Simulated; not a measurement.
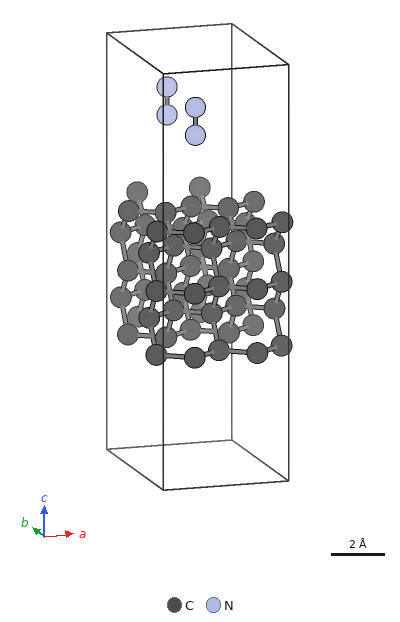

**Figure 1.** The structure (ball-and-stick view of the 1 × 2 repeat of the cell, with the vacuum cut short, seen slightly off an axis). An atom can appear more than once, as a periodic image. Near neighbours in the periodic cell (some may lie outside the picture): C has 3 C at 1.43 to 1.54 Å; C has 4 C at 1.48 to 1.59 Å; N has 1 N at 1.10 Å.

## Single-point calculation of C$_{10}$N

- system: C$_{10}$N (slab, 22 atoms in the cell)
- method: DFT, PBE, dispersion d3bj, plane waves, PAW, PAW set soft_1, no spin polarisation

The structure derives from an entry of the Crystallography Open Database. Some settings of this run were made unusual or wrong on purpose.

The input:
```yaml
crystal:
  lattice:
    - [5.0304222913, 0.0, 0.0]
    - [0.0, 3.5570457144, 0.0]
    - [0.0, 0.0, 23.3751415636]
  atoms:
    - { symbol: C, position: [0.25, 0.0, 0.1711219583] }
    - { symbol: C, position: [0.75, 0.0, 0.1711219583] }
    - { symbol: C, position: [0.0, 0.25, 0.1711219583] }
    - { symbol: C, position: [0.5, 0.25, 0.1711219583] }
    - { symbol: C, position: [0.0, 0.5, 0.2249229405] }
    - { symbol: C, position: [0.5, 0.5, 0.2249229405] }
    - { symbol: C, position: [0.25, 0.75, 0.2249229405] }
    - { symbol: C, position: [0.75, 0.75, 0.2249229405] }
    - { symbol: C, position: [0.25, 0.0023818349, 0.2785827709] }
    - { symbol: C, position: [0.75, 0.0023818349, 0.2785827709] }
    - { symbol: C, position: [0.0, 0.2476181651, 0.2785827709] }
    - { symbol: C, position: [0.5, 0.2476181651, 0.2785827709] }
    - { symbol: C, position: [0.0, 0.5094747643, 0.3338767234] }
    - { symbol: C, position: [0.5, 0.5094747643, 0.3338767234] }
    - { symbol: C, position: [0.25, 0.7405252357, 0.3338767234] }
    - { symbol: C, position: [0.75, 0.7405252357, 0.3338767234] }
    - { symbol: C, position: [0.25, 0.0286707462, 0.3796829011] }
    - { symbol: C, position: [0.75, 0.0286707462, 0.3796829011] }
    - { symbol: C, position: [0.0, 0.2213292538, 0.3796829011] }
    - { symbol: C, position: [0.5, 0.2213292538, 0.3796829011] }
    - { symbol: "N", position: [0.375, 0.5286707462, 0.5251365657] }
    - { symbol: "N", position: [0.375, 0.5286707462, 0.5721951042] }
basis:
  ecutwfc: "50 eV"
kpoints:
  mp_grid: { grid: [5, 8, 1] }
hamiltonian:
  xc: pbe
  pseudopotentials: { kind: paw, paw: { folder: soft_1 } }
  dispersion: d3bj
scf:
  occupations: { method: gaussian, width: 0.05 }
  max_iter: 50
output:
  forces: true
  eigenvalues: true
efield:
  axis: 3
  dipole_correction: true
  ramp_width: 0.04
```

Run on 2 threads of Arm Neoverse V1, 24 GiB of memory available, shared host.

Launched with:
```bash
dft run input.yaml --threads 2 --pin off --max-ram 6144MiB --backend cpu --events-out ev --progress --plain --runs-dir out
```

What the program printed:
```
Warning: basis.ecutwfc = 50 eV is below the records' recommended 420 eV, and the density's cutoff is lower with it unless basis.ecutrho_ratio is high enough to keep the records' density cutoff: compare with a run at a higher cutoff
Engine: dft, aarch64-unknown-linux-gnu
Pseudopotentials: kind: paw
Pseudopotential: C, paw, valence charge 4, recommended cutoff 420 eV (normal), [file]
Pseudopotential: N, paw, valence charge 5, recommended cutoff 420 eV (normal), [file]
Functional definition: PBE
  parameter kappa = 0.804
  parameter beta = 0.06672455060314922
  exchange = pbe_x(kappa = kappa, mu = beta*pi^2/3)
  correlation = pbe_c(beta = beta)
Crystal: 22 atoms, lattice volume = 418.262 Å³
Basis set: ecut = 50 eV, 315 PW (Γ), exchange–correlation on 24×18×108 points (8 copies of the dense FFT grid, shifted against one another)
Bands: 67, of which v1, the nominal top of the filled ones, is band 45 counted from 1 (44 counted from 0)
Symmetry: 1 space group operations
Space group: P1 (ITA 1), of the structure as read, at distance tolerance 7.5e-5 Å
k-points: 21 of 40 (time reversal used)
Non-local potential: C, projectors of the file, l = 0: 2, l = 1: 2, l = 2: 1
Non-local potential: N, projectors of the file, l = 0: 2, l = 1: 2, l = 2: 1
PAW form: soft (Blöchl's): semilocal exchange-correlation on the pseudo side does not see the compensation charge
PAW one-centre angular grid: C, 110 points (default); XC on 64 Gauss nodes
PAW one-centre angular grid: N, 110 points (default); XC on 64 Gauss nodes
Initial wavefunctions: pseudopotential atomic-orbital guess
Functional: x = pbe(κ = 0.804, μ = 0.2195149727645171), c = pbe(β = 0.06672455060314922)
SCF iter   1: F=—  HF=-5346.675268 eV  |F-HF|=—  |Δ(HF+E_count)|=         —  Δρ=1.80e-1  dr2=1.82e2  ethr=3.10e-3  p=-0.001 e·Å  D=-2.75e-4 V/Å  ΔV_dip=0.01 eV  dr2_dipole=4.21e1  V_vac-E_F(+/−)=1.49/1.49 eV  ⟨swp⟩=15.3  Hψ=11737  notcnv=0  defer=135
efield: sawtooth ramp at fractional position 0.8517 (placed from the atoms, in the widest stretch of the axis that holds none; the zero of the levels goes with the place), width 0.0400; the density the first Hamiltonian is built on has a dipole p = -0.001 e·Å; the dipole correction subtracts the counter field D = -2.75e-4 V/Å, which shifts the + side's vacuum level by +0.01 eV against the − side's; the planar-averaged density in the ramp window peaks in size at 1.5e-4 e/Å³
preconditioner: auto → LDOS  [metal: Δε(μ)=0.042 eV  Ē_g=14.479 eV  σ=0.050 eV  W_gap=0.43  n_scr=58 (ndim 8)  ℏωp=16.9 eV  f_vac=0.555  D(μ)=3.31/eV (n_scr^D=8)  β→1.0]
SCF iter   2: F=—  HF=-5275.899313 eV  |F-HF|=—  |Δ(HF+E_count)|=    7.08e1  Δρ=2.84e-2  dr2=2.19e1  ethr=3.10e-3  p=-0.080 e·Å  D=-3.44e-2 V/Å  ΔV_dip=0.80 eV  dr2_dipole=6.66e0  V_vac-E_F(+/−)=4.90/4.25 eV  ⟨swp⟩=7.1  Hψ=6928  notcnv=0  defer=332
SCF iter   3: F=—  HF=-5273.281124 eV  |F-HF|=—  |Δ(HF+E_count)|=    2.62e0  Δρ=8.55e-3  dr2=2.59e0  ethr=3.10e-3  p=0.153 e·Å  D=6.62e-2 V/Å  ΔV_dip=-1.55 eV  dr2_dipole=1.36e0  V_vac-E_F(+/−)=4.58/6.21 eV  ⟨swp⟩=4.4  Hψ=2800  notcnv=0  defer=323
SCF iter   4: F=—  HF=-5273.104358 eV  |F-HF|=—  |Δ(HF+E_count)|=   1.77e-1  Δρ=3.15e-3  dr2=8.76e-1  ethr=2.87e-3  p=0.158 e·Å  D=6.84e-2 V/Å  ΔV_dip=-1.60 eV  dr2_dipole=5.60e-1  V_vac-E_F(+/−)=5.26/6.92 eV  ⟨swp⟩=2.5  Hψ=1665  notcnv=0  defer=332
SCF iter   5: F=—  HF=-5272.995744 eV  |F-HF|=—  |Δ(HF+E_count)|=   1.09e-1  Δρ=1.57e-3  dr2=1.26e-1  ethr=9.73e-4  p=0.083 e·Å  D=3.60e-2 V/Å  ΔV_dip=-0.84 eV  dr2_dipole=5.60e-2  V_vac-E_F(+/−)=6.16/7.06 eV  ⟨swp⟩=3.2  Hψ=1740  notcnv=0  defer=328
SCF iter   6: F=—  HF=-5272.953964 eV  |F-HF|=—  |Δ(HF+E_count)|=   4.18e-2  Δρ=7.29e-4  dr2=1.86e-2  ethr=1.40e-4  p=0.019 e·Å  D=8.18e-3 V/Å  ΔV_dip=-0.19 eV  dr2_dipole=8.70e-6  V_vac-E_F(+/−)=6.82/7.08 eV  ⟨swp⟩=4.0  Hψ=2446  notcnv=0  defer=341
SCF iter   7: F=—  HF=-5272.951981 eV  |F-HF|=—  |Δ(HF+E_count)|=   1.98e-3  Δρ=3.41e-4  dr2=5.34e-3  ethr=2.07e-5  p=0.019 e·Å  D=8.10e-3 V/Å  ΔV_dip=-0.19 eV  dr2_dipole=3.60e-3  V_vac-E_F(+/−)=6.82/7.07 eV  ⟨swp⟩=2.8  Hψ=2303  notcnv=0  defer=339
SCF iter   8: F=—  HF=-5272.950838 eV  |F-HF|=—  |Δ(HF+E_count)|=   1.14e-3  Δρ=1.18e-4  dr2=2.18e-4  ethr=5.93e-6  p=0.002 e·Å  D=6.93e-4 V/Å  ΔV_dip=-0.02 eV  dr2_dipole=5.35e-6  V_vac-E_F(+/−)=6.99/7.07 eV  ⟨swp⟩=3.0  Hψ=1952  notcnv=0  defer=339
SCF iter   9: F=—  HF=-5272.950841 eV  |F-HF|=—  |Δ(HF+E_count)|=   2.56e-6  Δρ=3.95e-5  dr2=5.97e-5  ethr=2.42e-7  p=-0.000 e·Å  D=-1.06e-4 V/Å  ΔV_dip=0.00 eV  dr2_dipole=3.01e-5  V_vac-E_F(+/−)=7.01/7.07 eV  ⟨swp⟩=3.0  Hψ=2449  notcnv=0  defer=339
SCF iter  10: F=—  HF=-5271.844366 eV  |F-HF|=—  |Δ(HF+E_count)|=    1.11e0  Δρ=2.42e-4  dr2=1.08e-3  ethr=6.63e-8  p=0.001 e·Å  D=2.73e-4 V/Å  ΔV_dip=-0.01 eV  dr2_dipole=2.56e-4  V_vac-E_F(+/−)=7.00/7.07 eV  ⟨swp⟩=5.6  Hψ=4591  notcnv=0  defer=339
SCF iter  11: F=—  HF=-5271.844345 eV  |F-HF|=—  |Δ(HF+E_count)|=   2.07e-5  Δρ=2.18e-4  dr2=7.62e-4  ethr=6.63e-8  p=0.001 e·Å  D=3.51e-4 V/Å  ΔV_dip=-0.01 eV  dr2_dipole=1.57e-4  V_vac-E_F(+/−)=7.00/7.07 eV  ⟨swp⟩=1.0  Hψ=1180  notcnv=0  defer=339
SCF iter  12: F=—  HF=-5271.844281 eV  |F-HF|=—  |Δ(HF+E_count)|=   6.42e-5  Δρ=8.93e-5  dr2=1.13e-4  ethr=6.63e-8  p=0.001 e·Å  D=2.30e-4 V/Å  ΔV_dip=-0.01 eV  dr2_dipole=2.21e-5  V_vac-E_F(+/−)=7.00/7.07 eV  ⟨swp⟩=2.5  Hψ=1932  notcnv=0  defer=339
SCF iter  13: F=—  HF=-5271.844279 eV  |F-HF|=—  |Δ(HF+E_count)|=   1.61e-6  Δρ=7.49e-5  dr2=1.20e-4  ethr=6.63e-8  p=0.000 e·Å  D=1.71e-4 V/Å  ΔV_dip=-0.00 eV  dr2_dipole=2.92e-5  V_vac-E_F(+/−)=7.00/7.07 eV  ⟨swp⟩=1.0  Hψ=1068  notcnv=0  defer=339
SCF iter  14: F=—  HF=-5271.844274 eV  |F-HF|=—  |Δ(HF+E_count)|=   5.24e-6  Δρ=5.39e-5  dr2=7.29e-5  ethr=6.63e-8  p=0.000 e·Å  D=1.32e-4 V/Å  ΔV_dip=-0.00 eV  dr2_dipole=1.99e-5  V_vac-E_F(+/−)=7.00/7.07 eV  ⟨swp⟩=1.1  Hψ=1072  notcnv=0  defer=339
SCF iter  15: F=—  HF=-5271.844269 eV  |F-HF|=—  |Δ(HF+E_count)|=   4.50e-6  Δρ=2.45e-5  dr2=1.54e-5  ethr=6.63e-8  p=0.000 e·Å  D=1.38e-4 V/Å  ΔV_dip=-0.00 eV  dr2_dipole=4.11e-6  V_vac-E_F(+/−)=7.00/7.07 eV  ⟨swp⟩=1.5  Hψ=1289  notcnv=0  defer=339
SCF iter  16: F=—  HF=-5271.844269 eV  |F-HF|=—  |Δ(HF+E_count)|=   8.38e-7  Δρ=7.22e-6  dr2=7.82e-7  ethr=1.71e-8  p=0.000 e·Å  D=1.29e-4 V/Å  ΔV_dip=-0.00 eV  dr2_dipole=1.28e-7  V_vac-E_F(+/−)=7.00/7.07 eV  ⟨swp⟩=2.0  Hψ=1620  notcnv=0  defer=339
SCF iter  17: F=—  HF=-5271.844268 eV  |F-HF|=—  |Δ(HF+E_count)|=   3.52e-8  Δρ=3.53e-6  dr2=1.42e-7  ethr=8.69e-10  p=0.000 e·Å  D=1.28e-4 V/Å  ΔV_dip=-0.00 eV  dr2_dipole=1.66e-8  V_vac-E_F(+/−)=7.00/7.07 eV  ⟨swp⟩=2.6  Hψ=2017  notcnv=0  defer=339
SCF iter  18: F=-5271.844268 eV  HF=-5271.844268 eV  |F-HF|=7.81e-9  |Δ(HF+E_count)|=   1.83e-8  Δρ=5.91e-7  dr2=7.28e-9  ethr=1.11e-10  p=0.000 e·Å  D=1.29e-4 V/Å  ΔV_dip=-0.00 eV  dr2_dipole=1.63e-9  V_vac-E_F(+/−)=7.00/7.07 eV  ⟨swp⟩=26.5  Hψ=12279  notcnv=0
WARN: efield: at this solve's end the planar-averaged density reaches 5.30e-4 e/Å³ inside the ramp window [0.8089, 0.9344] (bound 1e-5 e/Å³); the window's nearer edge stands 5.53 Å from this solve's nearest atom along the axis. Its work functions, free energy, forces, stress, dipole, levels and responses can be off, and this figure does not tell by how much. The cell may have no vacuum along `efield.axis`. A short vacuum, a low `basis.ecutwfc` or `basis.ecutrho_ratio` and negative occupations (`scf.occupations.method`) can put density there. See the manual's quickstart, § The vacuum guard
SCF 1 converged in 18 iterations: F = -5271.844268 eV  dr2 = 7.28e-9
  greatest PAW one-centre occupation: 0.871 electrons in one spin orbital (limit 2), on the N atom at site 20 (counted from 0), in its partial waves of l = 0
```

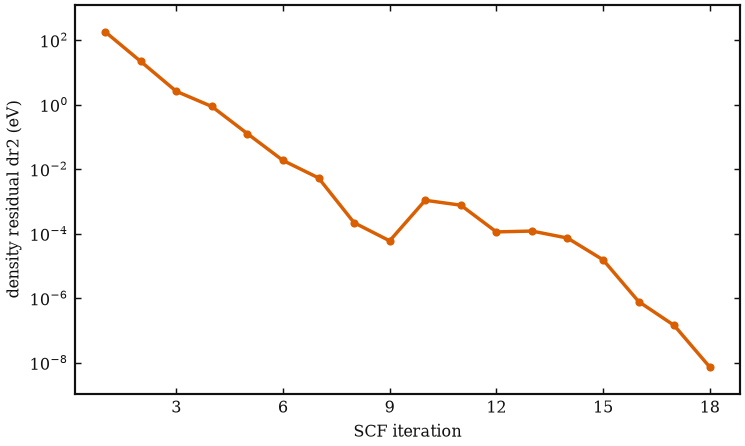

**Figure 2.** Convergence of the self-consistent field: density residual dr2 against the SCF iteration. The residual comes down, with one marked jump up, by a factor of about 20, at step 10.

```
SCF converged after 18 iterations
Free energy (F): -5271.844268 eV
Harris-Foulkes:  -5271.844268 eV  (|F-HF|=7.81e-9)
Internal energy: -5271.838239 eV  (E = F + TS)
E sigma→0 (E₀):  -5271.841254 eV
Entropy (-TS):   -0.006030 eV (-0.274 meV/atom)
Fermi energy:    1.704312 eV
Dipole field:    D = 0.000091 V/Å  (p = 0.000210 e·Å, saw-weighted, corrected)
Work function:   Φ+ = 7.0018 eV (in doubt: plateau slope 1.9e-1 eV/Å)   Φ− = 7.0676 eV (in doubt: plateau slope 1.5e-1 eV/Å)
Levels:          The Fermi level and band energies are counted from a zero that moves with the ramp; work functions are not
Vacuum region:   at the solve's end the planar-averaged density reaches 5.30e-4 e/Å³ inside the ramp window [0.8089, 0.9344] (bound 1e-5 e/Å³)
--- Per-component energies (eV) ---
  E_band       = -962.266812
  E_kinetic    = 1724.131560
  E_local      = -65838.788514  (includes V_loc(G=0)·N_el)
  E_nonlocal   = 423.681273
  E_hartree    = 32043.901693
  E_xc         = -1052.404956
  E_vxc        = -1304.660349  (∫ρ·V_xc dr)
  E_paw        = -2130.972394  (= ΣΔE_a)
  E_vpaw       = -54.130943  (= ΣTr[D̂ρ^β])
  E_aug_tail   = -0.314555  (compensation charges beyond the density's cutoff)
  E_efield     = 0.000000  (sawtooth field / dipole correction)
  E_vefield    = 0.012233  (∫n·V_field dr)
  E_ewald      = 29562.027907
  E_disp       = -3.100253  (pairwise vdW)
  E_smearing   = -0.006030  (= −TS)
  E_closure    = 0.000000  (closes the sum)
  Σ components = -5271.844268   (vs F -5271.844268, Δ=0.00e0)
--- Forces (eV/Å), atoms counted from 1 ---
  atom   1  C     -0.01969982    -5.91944394    -7.86870308
  atom   2  C      0.02967704    -5.93294714    -7.87175773
  atom   3  C      0.01748036     5.91104269    -7.92882177
  atom   4  C     -0.02429673     5.96603838    -7.95784929
  atom   5  C     -0.01042400     0.37868805     0.99174846
  atom   6  C      0.00413236     0.36144155     0.96212808
  atom   7  C     -0.00493561    -0.37954302     0.93102545
  atom   8  C      0.01892292    -0.38389887     0.98389866
  atom   9  C      0.00288712    -1.84271895     3.55792611
  atom  10  C     -0.00411190    -1.85905017     3.54641611
  atom  11  C      0.00372741     1.89078574     3.54153032
  atom  12  C     -0.01344069     1.82560106     3.58425084
  atom  13  C      0.01444905     0.51723017    -6.26829163
  atom  14  C     -0.00579672     0.57749154    -6.26273450
  atom  15  C      0.02331748    -0.49876857    -6.24640821
  atom  16  C     -0.05650208    -0.48526878    -6.27689000
  atom  17  C     -0.10087378   -10.12036788     9.88378013
  atom  18  C      0.02457951   -10.09097031     9.97159312
  atom  19  C      0.03835744    10.00197658     9.85806470
  atom  20  C     -0.02777735     9.97786513     9.85553326
  atom  21  N      0.06298921     0.09264843  -148.30864713
  atom  22  N      0.02795572     0.00318975   147.27495173
  max |Σ_I F_I| component: 4.73e-2 eV/Å
--- Band table (eV; the first three rows and the last of 21) ---
  k-point 0: bands = ["-40.2953", "-27.3578", "-25.3431", "-22.0071", "-21.7183", "-21.7104", "-19.8473", "-19.8350", "-19.2557", "-18.3142", "-17.4171", "-16.6272", "-16.6265", "-16.2441", "-14.4867", "-13.9578", "-13.9563", "-12.3446", "-12.3433", "-10.2371", "-7.8639", "-7.3651", "-6.6237", "-5.8261", "-5.8225", "-5.3563", "-5.0557", "-4.7841", "-4.5095", "-4.5070", "-4.2096", "-3.6562", "-3.6509", "-3.5166", "-3.4599", "-3.3316", "-3.3139", "-2.9090", "-0.7675", "-0.2988", "0.6125", "1.1144", "1.1538", "1.2661", "1.9184", "1.9914", "2.0447", "2.0518", "3.5580", "4.8782", "4.9567", "5.1100", "5.1205", "5.9868", "6.0490", "6.5991", "6.8087", "7.7083", "7.7324", "7.7520", "7.8171", "8.0169", "8.4638", "8.5563", "8.7397", "8.8241", "8.9001"]
  k-point 1: bands = ["-40.7188", "-27.2658", "-25.3285", "-21.9533", "-21.7792", "-21.7715", "-19.8357", "-19.8285", "-19.6625", "-18.6465", "-18.4955", "-16.6140", "-16.6137", "-14.8357", "-14.2898", "-14.1947", "-14.1912", "-12.9602", "-12.9582", "-11.3603", "-7.7422", "-6.7512", "-6.5656", "-6.3538", "-6.3076", "-6.2741", "-6.1683", "-5.3921", "-5.3640", "-4.7417", "-3.9272", "-3.7045", "-3.6826", "-3.2015", "-3.1941", "-3.0351", "-2.8984", "-2.6979", "-0.8609", "-0.4912", "-0.1969", "0.9811", "1.0020", "1.0988", "1.4679", "1.9483", "1.9590", "3.7082", "4.3784", "5.1395", "5.2640", "5.8733", "5.8903", "6.0946", "6.1657", "6.5390", "6.5461", "6.6109", "6.7848", "6.9260", "7.5144", "7.6489", "7.8730", "8.3034", "8.4967", "9.1329", "9.2631"]
  k-point 2: bands = ["-41.2499", "-26.6989", "-24.8527", "-21.8740", "-21.3324", "-21.3204", "-20.8139", "-20.1106", "-19.5741", "-19.5722", "-18.5779", "-16.6065", "-16.6002", "-14.8689", "-14.8660", "-14.1316", "-13.8960", "-13.8943", "-13.1576", "-12.3866", "-8.6752", "-8.0061", "-6.7679", "-6.7398", "-6.5911", "-6.2750", "-5.9174", "-5.9106", "-5.7839", "-4.6294", "-4.6134", "-4.5120", "-3.5586", "-3.4564", "-3.4394", "-3.0016", "-2.4101", "-2.3384", "-1.2369", "-0.9444", "-0.1392", "0.3711", "1.0092", "1.0638", "1.9442", "2.5125", "2.5384", "3.1455", "4.1534", "4.9579", "5.4512", "5.6066", "5.7766", "6.0947", "6.2058", "6.4578", "6.5464", "7.1799", "7.3106", "7.3370", "7.3621", "7.7196", "8.4663", "8.8123", "8.8904", "9.0910", "9.1210"]
  k-point 20: bands = ["-40.6582", "-26.3422", "-24.8524", "-24.2112", "-22.7609", "-20.8130", "-19.6854", "-18.9048", "-18.6192", "-18.3530", "-18.0602", "-17.6076", "-16.0550", "-15.2578", "-15.1604", "-14.6421", "-12.8403", "-11.7099", "-9.9972", "-8.7374", "-8.7162", "-8.4330", "-7.8871", "-7.5344", "-7.1861", "-7.0197", "-6.8476", "-6.3914", "-6.1947", "-5.8351", "-5.6973", "-5.4374", "-4.3162", "-4.1504", "-4.1034", "-4.0002", "-2.9293", "-2.6320", "-2.2574", "-2.2125", "-0.6192", "0.2864", "0.6844", "0.8151", "0.8795", "2.5582", "2.6788", "5.2711", "5.4231", "5.5969", "6.1879", "6.3294", "6.4047", "6.5529", "6.9868", "7.4752", "7.7222", "8.2220", "8.3787", "8.4907", "8.5138", "8.6886", "8.8491", "9.0831", "9.1572", "9.5555", "10.1122"]
```

Outcome:

| quantity | value |
| --- | --- |
| outcome | converged |
| electrons treated | 90 |
| free energy | −5271.8443 eV |
| Fermi energy | 1.704 eV |
| gap on the k-point mesh | none (metallic) |
| largest force (length of the vector) | 148.309 eV/Å |
| wall time | 5.3 s (CPU time 10 s) |
| peak memory | 0.26 GiB |

The input was spoiled on purpose: a cutoff far too low (`basis.ecutwfc`). The plane-wave basis is far from complete, so energies, forces and above all the stress are wrong. The program still converged; that alone doesn't make its numbers results for the intended system. Notes on the run: the cutoff is below the recommended one; the density in the vacuum is higher than it should be, so vacuum levels may be off.
